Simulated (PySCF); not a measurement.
**MgCl (SMILES [Mg][Cl]) at UB3LYP/STO-3G**

Aim: the vertical ionisation energy of MgCl at UB3LYP/STO-3G, from 2 runs. 

The results are computed with PySCF 2.14.0.

10 further runs of the same task are left out: 10 set aside as unsound or not needed.

## (1) The system as given

MgCl: 2 atoms, total charge 0, spin state doublet. SMILES: `[Mg][Cl]`. The coordinates come from a PBE0-D4/def2-TZVP relaxation.

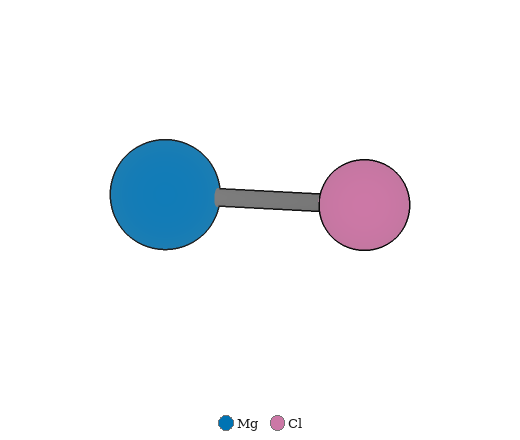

Viewed from a chosen angle; magnesium blue, chlorine pink.

## (2) The energy at UB3LYP/STO-3G

File geometry.xyz:

```xyz
2

Mg     0.955300    -0.365300     0.475300
Cl    -0.925900     0.305200    -0.471200
```

File calc.py:

```python
from pyscf import gto, dft

system = gto.M(
    atom='geometry.xyz',
    verbose=3,
    max_memory=1860,
    spin=1,
    basis='sto-3g',
)

ks = dft.UKS(system, xc='b3lyp')
ks.conv_tol = 1e-10
ks.grids.level = 5
ks.kernel()
if not ks.converged:
    ks = ks.newton().run(ks.mo_coeff, ks.mo_occ)

e_final = ks.e_tot
print('E = %.10f Eh' % e_final)
```

On the command line:

```console
$ OMP_NUM_THREADS=1 python calc.py
```

The log of the run:

```text
WARN: HOMO -0.0844717072832704 >= LUMO -0.08447170728327

converged SCF energy = -652.773426453449  <S^2> = 0.75045955  2S+1 = 2.0004595
E = -652.7734264534 Eh
```

Run time: 1.8 s. Hardware: 1 thread of Arm Neoverse V2, shared host; peak memory 0.18 GiB.

## (3) The singlet cation at the same level

File job.py:

```python
from pyscf import gto, dft

mol = gto.M(
    atom='Mg 0.955300 -0.365300 0.475300; Cl -0.925900 0.305200 -0.471200',
    max_memory=1860,
    verbose=4,
    basis='sto-3g',
    charge=1,
)

ks = dft.RKS(mol, xc='b3lyp')
ks.conv_tol = 1e-10
ks.grids.level = 5
ks.kernel()
if not ks.converged:
    ks = ks.newton().run(ks.mo_coeff, ks.mo_occ)

e_tot = ks.e_tot
print('E(%s) = %.9f' % ('B3LYP', e_tot))
```

On the command line:

```console
$ OMP_NUM_THREADS=1 python job.py
```

The log of the run:

```text
PySCF version 2.14.0

[INPUT] num. atoms = 2
[INPUT] num. electrons = 28
[INPUT] charge = 1
[INPUT] spin (= nelec alpha-beta = 2S) = 0
[INPUT] symmetry False subgroup None
[INPUT] Mole.unit = angstrom
[INPUT] Symbol           X                Y                Z      unit          X                Y                Z       unit  Magmom
[INPUT]  1 Mg     0.955300000000  -0.365300000000   0.475300000000 AA    1.805255366797  -0.690316953304   0.898186827006 Bohr   0.0
[INPUT]  2 Cl    -0.925900000000   0.305200000000  -0.471200000000 AA   -1.749697418735   0.576744413217  -0.890438949895 Bohr   0.0

nuclear repulsion = 48.8458973540241
number of shells = 10
number of NR pGTOs = 54
number of NR cGTOs = 18
basis = sto-3g
ecp = {}

******** <class 'pyscf.dft.rks.RKS'> ********
method = RKS
initial guess = minao
damping factor = 0
level_shift factor = 0
DIIS = <class 'pyscf.scf.diis.CDIIS'>
diis_start_cycle = 1
diis_space = 8
diis_damp = 0
SCF conv_tol = 1e-10
SCF conv_tol_grad = None
SCF max_cycles = 50
direct_scf = True
direct_scf_tol = 1e-13
XC library pyscf.dft.libxc version 7.0.0
    S. Lehtola, C. Steigemann, M. J.T. Oliveira, and M. A.L. Marques.,  SoftwareX 7, 1–5 (2018)
XC functionals = b3lyp
    P. J. Stephens, F. J. Devlin, C. F. Chabalowski, and M. J. Frisch.,  J. Phys. Chem. 98, 11623 (1994)
radial grids:
    Treutler-Ahlrichs [JCP 102, 346 (1995); DOI:10.1063/1.469408] (M4) radial grids

becke partition: Becke, JCP 88, 2547 (1988); DOI:10.1063/1.454033
pruning grids: <function nwchem_prune>
grids dens level: 5
symmetrized grids: False
atomic radii adjust function: <function treutler_atomic_radii_adjust>
small_rho_cutoff = 0
Set gradient conv threshold to 1e-05
Initial guess from minao.
tot grids = 84696
init E= -652.328743945881
  HOMO = -0.455073577070776  LUMO = -0.0844717072832706  gap/eV = 10.08459
cycle= 1 E= -652.515889926737  delta_E= -0.187  |g|= 0.444  |ddm|= 2.15

WARN: HOMO -0.297832552808478 == LUMO -0.297832457699732

cycle= 2 E= -651.376550417493  delta_E= 1.14  |g|= 1.19  |ddm|= 3.92
  HOMO = -0.44754422664598  LUMO = -0.267721151421324  gap/eV = 4.89324
cycle= 3 E= -652.599099305526  delta_E= -1.22  |g|= 0.126  |ddm|= 3.75
  HOMO = -0.386846323072739  LUMO = -0.283749557541891  gap/eV = 2.80541
cycle= 4 E= -652.613230258944  delta_E= -0.0141  |g|= 0.0489  |ddm|= 0.607
  HOMO = -0.406353460735736  LUMO = -0.279960947539715  gap/eV = 3.43932
cycle= 5 E= -652.614739677995  delta_E= -0.00151  |g|= 0.00553  |ddm|= 0.119
  HOMO = -0.409073865022576  LUMO = -0.27941053502343  gap/eV = 3.52832
cycle= 6 E= -652.614758763199  delta_E= -1.91e-05  |g|= 0.000244  |ddm|= 0.014
  HOMO = -0.409160789421423  LUMO = -0.279359797860874  gap/eV = 3.53206
cycle= 7 E= -652.614758803096  delta_E= -3.99e-08  |g|= 2.57e-05  |ddm|= 0.000631
  HOMO = -0.409166418965996  LUMO = -0.279359085496932  gap/eV = 3.53224
cycle= 8 E= -652.614758803594  delta_E= -4.98e-10  |g|= 5.52e-06  |ddm|= 9.51e-05
  HOMO = -0.409164821449972  LUMO = -0.27935965452722  gap/eV = 3.53218
cycle= 9 E= -652.614758803615  delta_E= -2.11e-11  |g|= 5.04e-08  |ddm|= 1.62e-05
  HOMO = -0.409164863185448  LUMO = -0.279359636252833  gap/eV = 3.53218
Extra cycle  E= -652.614758803615  delta_E= 2.27e-13  |g|= 5.13e-08  |ddm|= 2.46e-07
converged SCF energy = -652.614758803615
E(B3LYP) = -652.614758804
```

Wall time 1.4 s (1 thread of Arm Neoverse V2, shared host); peak memory 0.17 GiB.

## (4) What came out

At UB3LYP/STO-3G:

```
                                          quantity          value
                        doublet MgCl: total energy  -652.77343 Eh
                       doublet MgCl: dipole moment         5.91 D
  doublet MgCl: HOMO energy (highest over α and β)       -0.87 eV
   doublet MgCl: LUMO energy (lowest over α and β)        2.39 eV
                                doublet MgCl: ⟨S²⟩          0.750
                      singlet cation: total energy  -652.61476 Eh
                       singlet cation: HOMO energy      -11.13 eV
                       singlet cation: LUMO energy       -7.60 eV
                     singlet cation: HOMO–LUMO gap        3.53 eV
vertical ionisation energy (to the singlet cation)       4.318 eV
```

In words: Removing an electron at fixed nuclei costs 4.32 eV (417 kJ/mol). Only the singlet of the ionised species was computed; a triplet could lie lower. In a minimal basis such a difference can be off by several eV, whatever the method.
